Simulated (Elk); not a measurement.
## Electronic structure of magnetic MnSe

Aim: the bands and densities of states of MnSe in the lowest state of several starts.

Calculated with Elk 11.2.3 (patched build); PBE; all-electron APW+lo, Dirac cores, scalar-relativistic bands.

The database entry behind the starting cell is an old determination (1938), so it need not match the best structure at ambient conditions.

## 1. The structure

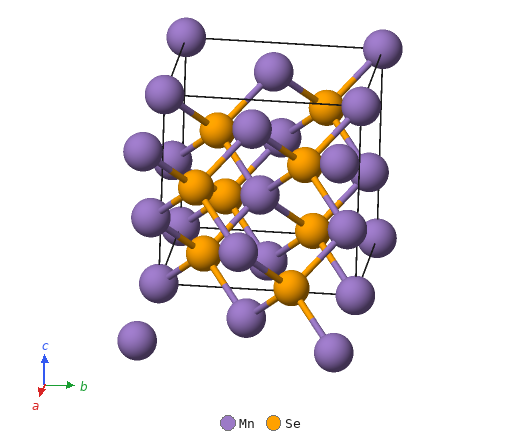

The cell as given, slightly off an axis (manganese light purple, selenium orange). 2×1×1 cells are drawn. This picture shows the conventional cell, with its axes. Bonds to atoms that aren't drawn are left out. Some periodic images of atoms are drawn too.

## 2. The magnetic state

Bands and densities of states are read from a converged potential, so the magnetic state comes first.

This is the lowest of the starts that converged (antiferro q=(0,1/2,1/2) +-). Its cell is doubled, so bands are folded, the special points are those of the doubled cell and densities of states count per doubled cell.

The last three numbers of an atom's line are a seed field in its sphere. It points against the wanted moment and shrinks by the factor reducebf each loop.

Contents of elk.in:

```
tasks
  0

xctype
  20

rgkmax
  7.0

nempty
  12

swidth
  0.005

reducebf
  0.6

epsengy
  1e-05

maxscl
  100

lmaxi
  2

spinpol
  .true.

sppath
  './'

avec
  0.00000000000 5.49910302266 5.49910302266
  10.99820604532 0.00000000000 10.99820604532
  10.99820604532 5.49910302266 5.49910302266

atoms
  2
  'Mn.in'
  2
  0.0000000000 0.0000000000 0.0000000000   0.000000 0.000000 -0.337500
  0.0000000000 0.5000000000 0.0000000000   0.000000 0.000000 0.337500
  'Se.in'
  2
  0.2500000000 0.0000000000 0.2500000000   0.000000 0.000000 0.000000
  0.2500000000 0.5000000000 0.2500000000   0.000000 0.000000 0.000000

ngridk
  6 3 6
```

The run is started by

```
$ OMP_NUM_THREADS=2 elk
```

Numbers of over 12 decimals in the logs are rounded to 6 here.

The log of the run:

```text
┌─────────────────────────┐
│ Elk code version 11.2.3 │
└─────────────────────────┘

All units are atomic (Hartree, Bohr, etc.)

┌─────────────────────────────────────────────────┐
│ Ground-state run starting from atomic densities │
└─────────────────────────────────────────────────┘

Lattice vectors :
   0.000000000       5.499103023       5.499103023
   10.99820605       0.000000000       10.99820605
   10.99820605       5.499103023       5.499103023

Species : 1 (Mn)
 parameters loaded from : Mn.in
 name : manganese
 nuclear charge    :   -25.00000000
 electronic charge :    25.00000000
 atomic mass :    100145.9370
 muffin-tin radius :    2.356181458
 number of radial points in muffin-tin :    993
 inner part over the whole radius :   0.9852001412E-02
 number on inner part of muffin-tin    :    699
 approximate nuclear radius :   0.7074591925E-04
 number of mesh points to nuclear radius :    330
 atomic positions (lattice), magnetic fields (Cartesian) :
  1 :   0.00000000  0.00000000  0.00000000    0.00000000  0.00000000 -0.33750000
  2 :   0.00000000  0.50000000  0.00000000    0.00000000  0.00000000  0.33750000

Species : 2 (Se)
 parameters loaded from : Se.in
 name : selenium
 nuclear charge    :   -34.00000000
 electronic charge :    34.00000000
 atomic mass :    143935.2749
 muffin-tin radius :    2.356181458
 number of radial points in muffin-tin :    993
 inner part over the whole radius :   0.9872156655E-02
 number on inner part of muffin-tin    :    702
 approximate nuclear radius :   0.7785908700E-04
 number of mesh points to nuclear radius :    343
 atomic positions (lattice), magnetic fields (Cartesian) :
  1 :   0.25000000  0.00000000  0.25000000    0.00000000  0.00000000  0.00000000
  2 :   0.25000000  0.50000000  0.25000000    0.00000000  0.00000000  0.00000000

Total number of atoms per unit cell :    4
Total muffin-tin volume :    219.1668181
 ratio of muffin-tin to unit cell volume :   0.3294877276

Spin treatment :
 spin-polarised
 global magnetic field (Cartesian) :    0.000000000       0.000000000       0.000000000
 collinear magnetisation in z-direction

Number of Bravais lattice symmetries :   16
Number of crystal symmetries         :   16
Crystal has no inversion symmetry
Complex Hermitian eigensolver will be used

k-point grid :      6     3     6
k-point offset :    0.000000000       0.000000000       0.000000000
k-point set is reduced with full crystal symmetry group
Total number of k-points :       26

Muffin-tin radius times maximum |G+k| :    7.000000000
 using average radius
Maximum |G+k| for APW functions       :    2.970908703
Maximum (1/2)|G+k|²                   :    4.413149262
Maximum |G| for potential and density :    12.00000000
Constant for pseudocharge density :    7
 order of it for each species :   14  14
 order of it for pair densities of each species (exact exchange by exxq0 0: 14) :   10  10
Radial integration step length :    1

G-vector grid sizes :     30    60    54
Number of G-vectors :    19451

Maximum angular momentum used for
 APW functions            :    8
 outer part of muffin-tin :    6
 inner part of muffin-tin :    2

Number of empty states         :     48
Total number of valence states :    160
Total number of core states    :     56

Third-order local-orbitals added for an l without core states : T
Total number of local-orbitals :     86

Exchange-correlation functional :     20     0     0
 Perdew-Burke-Ernzerhof, Phys. Rev. Lett. 77, 3865 (1996)
 gradient requirement :    1
 generalised gradient approximation (GGA)

Smearing type :    3
 Fermi-Dirac
Smearing width :   0.5000000000E-02
Effective electronic temperature (K) :    1578.875124

Mixing type :    3
 Broyden mixing, J. Phys. A: Math. Gen. 17, L317 (1984)

Kohn-Sham potential initialised from atomic data

┌──────────────────────────────┐
│ Self-consistent loop started │
└──────────────────────────────┘

┌─────────────────┐
│ Loop number : 1 │
└─────────────────┘

Energies :
 Fermi                       :     0.24027937634459E-01
 sum of occupied eigenvalues :     -4184.2979391950
 electron kinetic            :      7325.6456665202
 core electron kinetic       :      6668.5346674316
 Coulomb                     :     -14223.004593234
 Coulomb potential           :     -11126.322123094
 nuclear-nuclear             :     -866.40770916763
 electron-nuclear            :     -15605.799730386
 Hartree                     :      2249.2028463202
 Madelung                    :     -8659.8435316869
 xc potential                :     -383.28501600326
 xc effective B-field        :    -0.469498
 external B-field            :      0.000000
 exchange                    :     -275.56241558580
 correlation                 :     -5.557474
 electron entropic           :    -0.56247672157997E-02
 total energy                :     -7178.4844409651
 (external B-field energy excluded from total)

Density of states at Fermi energy :    56.53830310
 (states/Hartree/unit cell)

Estimated indirect band gap :   0.8530466574E-02
 from k-point 22 to k-point 20
Estimated direct band gap   :   0.1668589506E-01
 at k-point 22

Charges :
 core                        :    56.00000000
 valence                     :    62.00000000
 interstitial                :    5.823612443
 muffin-tins (core leakage)
  species : 1 (Mn)
   atom 1                    :    23.77725645     ( -0.2236152081E-06)
   atom 2                    :    23.77725645     ( -0.2236152081E-06)
  species : 2 (Se)
   atom 1                    :    32.31093732     (  0.7830084756E-04)
   atom 2                    :    32.31093732     (  0.7830084756E-04)
 total in muffin-tins        :    112.1763876
 total calculated charge     :    118.0004175
 total charge                :    118.0000000
 error                       :   0.4175118545E-03

Moments :
 interstitial                :  -0.4250438651E-16
 muffin-tins
  species : 1 (Mn)
   atom 1                    :    3.514264860
   atom 2                    :   -3.514264860
  species : 2 (Se)
   atom 1                    :  -0.3603615921E-20
   atom 2                    :  -0.3603615921E-20
 total in muffin-tins        :  -0.7207231841E-20
 total moment                :  -0.4251159374E-16

[... earlier loops left out ...]

┌──────────────────┐
│ Loop number : 18 │
└──────────────────┘

Energies :
 Fermi                       :     0.148306
 sum of occupied eigenvalues :     -4170.6864395828
 electron kinetic            :      7322.8608320656
 core electron kinetic       :      6668.1533499938
 Coulomb                     :     -14219.860802307
 Coulomb potential           :     -11128.464730284
 nuclear-nuclear             :     -866.40770916763
 electron-nuclear            :     -15597.214111811
 Hartree                     :      2243.7610186712
 Madelung                    :     -8655.6284371652
 xc potential                :     -364.43124321340
 xc effective B-field        :    -0.651296
 external B-field            :      0.000000
 exchange                    :     -275.29423246070
 correlation                 :     -5.541429
 electron entropic           :    -0.28385289740951E-03
 total energy                :     -7177.8359160109
 (external B-field energy excluded from total)

Density of states at Fermi energy :    1.590383560
 (states/Hartree/unit cell)

Estimated indirect band gap :   0.4970116384E-01
 from k-point 22 to k-point 20
Estimated direct band gap   :   0.5818628119E-01
 at k-point 1

Charges :
 core                        :    56.00000000
 valence                     :    62.00000000
 interstitial                :    6.046391104
 muffin-tins (core leakage)
  species : 1 (Mn)
   atom 1                    :    23.50271152     ( -0.2236155368E-06)
   atom 2                    :    23.50271152     ( -0.2236155368E-06)
  species : 2 (Se)
   atom 1                    :    32.47409292     (  0.7803782128E-04)
   atom 2                    :    32.47409292     (  0.7803782128E-04)
 total in muffin-tins        :    111.9536089
 total calculated charge     :    118.0004662
 total charge                :    118.0000000
 error                       :   0.4661928405E-03

Moments :
 interstitial                :  -0.1513112904E-16
 muffin-tins
  species : 1 (Mn)
   atom 1                    :    4.129796516
   atom 2                    :   -4.129796516
  species : 2 (Se)
   atom 1                    :   0.5511454207E-20
   atom 2                    :   0.5511454207E-20
 total in muffin-tins        :   0.1102290841E-19
 total moment                :  -0.1512010613E-16

┌──────────────────────────────┐
│ Self-consistent loop stopped │
└──────────────────────────────┘

Wrote STATE.OUT
```

Elapsed: 2.6 min, on 2 threads of Intel Xeon Gold 6455B (Sapphire Rapids), shared host; peak memory 0.3 GiB.

Spin moment in the muffin-tin sphere by atom:

| atom | spin moment in the muffin-tin sphere (μB) |
| --- | --- |
| Mn1 | 4.13 |
| Mn2 | -4.13 |
| Se3 | 0.00 |
| Se4 | 0.00 |

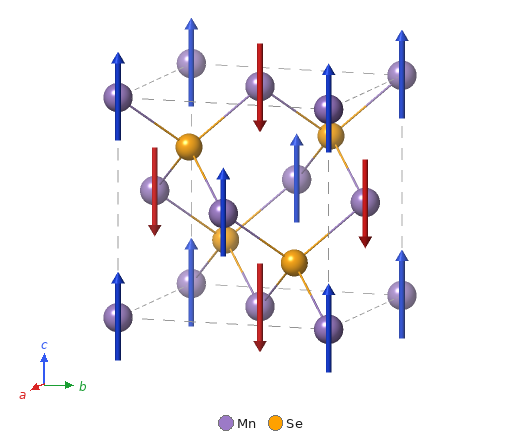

Spin moment in the muffin-tin sphere as arrows, the longest 4.13 μB. Up and down stand for the sign. Arrows give size and sign along the axis of quantisation, drawn up and down the page. The two directions have two colours. Bonds to atoms that aren't drawn are left out. Some periodic images of atoms are drawn too.

Numbers from this step:

| Item | Value |
| --- | --- |
| density of states at the Fermi level | 0.05845 states/eV/cell |
| moment between the spheres | 0 μB |
| magnetization | 0 μB |
| final state | antiferromagnetic |

## 3. Levels along a path and on the mesh

The potential is kept. Point names follow a standard table for this cell's lattice and can differ from other conventions. The density of states is interpolated from the levels on the mesh (so its value at the Fermi level can differ from the smeared one of the ground-state run), and the bands are solved anew along a path of special points.

elk.in, as its differences from that of step 2:

```diff
@@ -1,3 +1,5 @@
 tasks
-  0
+  10
+  20
+  15
 
@@ -42,4 +44,4 @@
   2
-  0.0000000000 0.0000000000 0.0000000000   0.000000 0.000000 -0.337500
-  0.0000000000 0.5000000000 0.0000000000   0.000000 0.000000 0.337500
+  0.0000000000 0.0000000000 0.0000000000   0.000000 0.000000 -0.000337
+  0.0000000000 0.5000000000 0.0000000000   0.000000 0.000000 0.000337
   'Se.in'
@@ -51 +53,15 @@
   6 3 6
+
+wplot
+  300 60 1
+  -0.35000 0.25000
+
+plot1d
+  7 84
+  0.00000000 0.00000000 0.00000000
+  0.50000000 0.50000000 0.50000000
+  0.50000000 0.00000000 0.50000000
+  0.00000000 0.00000000 0.00000000
+  0.00000000 0.50000000 0.50000000
+  0.50000000 1.00000000 1.00000000
+  0.50000000 0.50000000 1.00000000
```

The run is started by

```
$ OMP_NUM_THREADS=2 elk
```

The log of the run:

```text
┌─────────────────────────────────┐
│ Elk code version 11.2.3 started │
└─────────────────────────────────┘

Info(readinput): the functional depends on the density's gradient
 muffin-tin radial points multiplied by    2.00000
 (not where nrmtscf is given)

┌───────────────────┐
│ Current task : 10 │
└───────────────────┘
Info(checkmt): changed muffin-tin radius of species 1 (Mn) from   2.4000 to   2.3562
Info(checkmt): changed muffin-tin radius of species 2 (Se) from   2.4000 to   2.3562

Info(writedos):
 Total density of states written to TDOS.OUT

 Partial density of states written to PDOS_Sss_Aaaaa.OUT
 for all species and atoms

 Spin-quantisation axis :    0.000000000       0.000000000       1.000000000

 Eigenvalues of a random matrix symmetrised with the site
 symmetries in the Yₗₘ basis written to ELMIREP.OUT for all
 species and atoms. Degenerate eigenvalues correspond to
 irreducible representations of each site symmetry group

 Interstitial density of states written to IDOS.OUT

 Fermi energy is at zero in plots

 DOS units are states/Hartree/unit cell

┌───────────────────┐
│ Current task : 20 │
└───────────────────┘

Info(bandstr):
 Band structure plot written to BAND.OUT

 Fermi energy is at zero in plot

 Vertex location lines written to BANDLINES.OUT

┌───────────────────┐
│ Current task : 15 │
└───────────────────┘

Info(writelsj):
 muffin-tin L, S and J expectation values written to LSJ.OUT

┌──────────────────┐
│ Elk code stopped │
└──────────────────┘
```

Run time: 55 s. Hardware: 2 threads; peak memory 0.28 GiB; 1.7 min of CPU time.

The electronic bands at the labelled points (eV, zero at the Fermi level; # counts the bands kept):

| point | up #10 | up #11 | up #12 | up #13 | down #10 | down #11 | down #12 | down #13 |
| --- | --- | --- | --- | --- | --- | --- | --- | --- |
| Γ | -0.75 | -0.75 | 0.83 | 1.15 | -0.75 | -0.75 | 0.83 | 1.15 |
| X | -1.57 | -0.99 | 1.09 | 1.27 | -1.57 | -0.99 | 1.09 | 1.27 |
| M | -2.24 | -1.81 | 0.75 | 0.75 | -2.24 | -1.81 | 0.75 | 0.75 |
| Γ | -0.75 | -0.75 | 0.83 | 1.15 | -0.75 | -0.75 | 0.83 | 1.15 |
| Z | -0.58 | -0.58 | 1.13 | 1.15 | -0.58 | -0.58 | 1.13 | 1.15 |
| R | -0.97 | -0.77 | 1.05 | 1.27 | -0.97 | -0.77 | 1.05 | 1.27 |
| A | -2.36 | -1.90 | 0.86 | 0.86 | -2.36 | -1.90 | 0.86 | 0.86 |

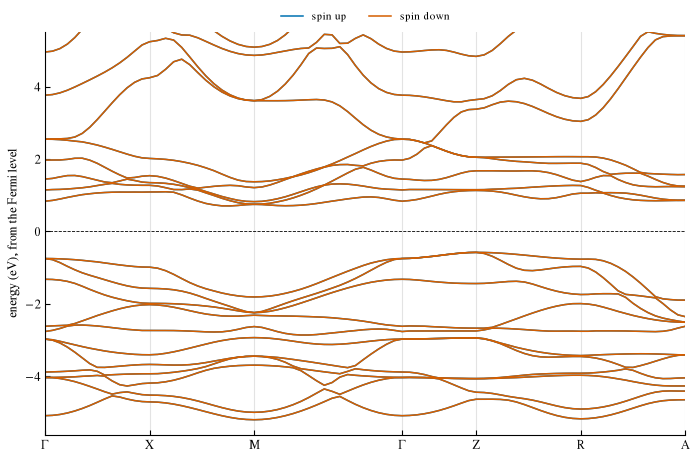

Electronic bands along the path; the two colours are the two spins.

The density of states has structure finer than the step of the table below, so its rows give means over 1 eV, whole bins alone (the curve runs from -9.52 to 6.75 eV). Peaks (eV: height): up = down -4.0: 6.09, -3.6: 4.61, -2.7: 5.94, 1.0: 5.99; Mn1 d up -4.0: 2.61, -3.6: 1.57, -2.7: 5.01, -2.3: 2.44; Mn1 d down 1.0: 4.55; Se3 p up -4.8: 0.788, -4.0: 0.941, -3.6: 0.768, -3.3: 0.722; Se3 p down -4.8: 0.820, -4.0: 0.849, -3.6: 0.750, -3.3: 0.710.

The density of states by energy, zero at the Fermi level; means over each step; values in states/eV/cell:

| energy (eV) | up = down | Mn1 d up | Mn1 d down | Se3 p up | Se3 p down |
| --- | --- | --- | --- | --- | --- |
| -6 | 0 | 0 | 0 | 0 | 0 |
| -5 | 1.68 | 0.199 | 0.0198 | 0.295 | 0.301 |
| -4 | 3.09 | 1.14 | 0.0710 | 0.489 | 0.481 |
| -3 | 2.26 | 1.22 | 0.0882 | 0.232 | 0.236 |
| -2 | 2.39 | 1.27 | 0.139 | 0.211 | 0.222 |
| -1 | 1.58 | 0.671 | 0.124 | 0.199 | 0.187 |
| 0 | 1.1e-5 | 0 | 0 | 2.0e-6 | 1.0e-6 |
| 1 | 2.99 | 0.0476 | 2.23 | 0.0350 | 0.0357 |
| 2 | 2.01 | 0.0376 | 1.45 | 0.0749 | 0.0742 |
| 3 | 0.233 | 0.00286 | 0.0224 | 0.0154 | 0.0169 |
| 4 | 1.04 | 0.0236 | 0.0956 | 0.0471 | 0.0452 |
| 5 | 1.04 | 0.0344 | 0.0929 | 0.0495 | 0.0506 |
| 6 | 1.70 | 0.0557 | 0.117 | 0.0919 | 0.0911 |

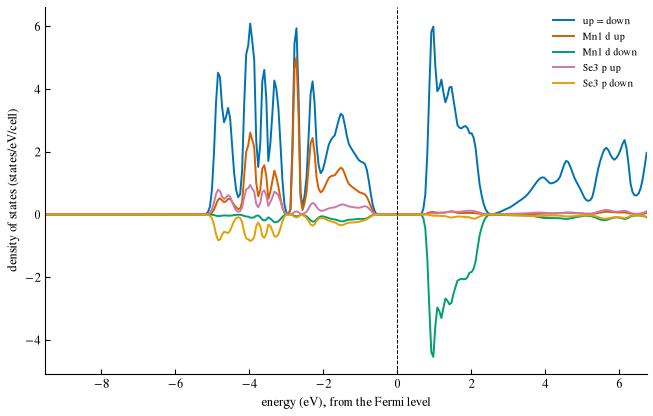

Density of states against energy. Down spins are drawn negative.

## 4. Results

```json
{
 "state": "antiferromagnetic",
 "largest moment": "4.13 μB"
}
```

In words: Right at the Fermi level (the table gives means over its steps) the density of states is 0 states/eV a cell for spin up and 0 for spin down: a gap in both channels. Within the window shown, the centres of the Mn1 d states of the two spins lie 3.8 eV apart, a rough measure of the splitting of the spins. The state is the lowest of the starts that converged. These are Kohn–Sham levels without spin–orbit coupling. With a GGA and lmaxo under 10 this build's totals carry angular errors that reach some ten meV an atom in oxides, so smaller differences are in doubt.

[Logs and program files are shortened in this print: banners, set-up blocks, solver, clock and traceback lines can be left out without a mark of their own.]

[Logs are printed without paths, hosts, clocks, repeated set-up lines and the standing remarks that a program may print on its own settings, such as how far it seeks lower states.]

[Hosts, paths, dates, database ids (printed as entryN), source tags and the programs' standing remarks are cut or masked in the printed files.]

[Where a cell is said to come from a database of computed structures, the database is the Materials Project.]
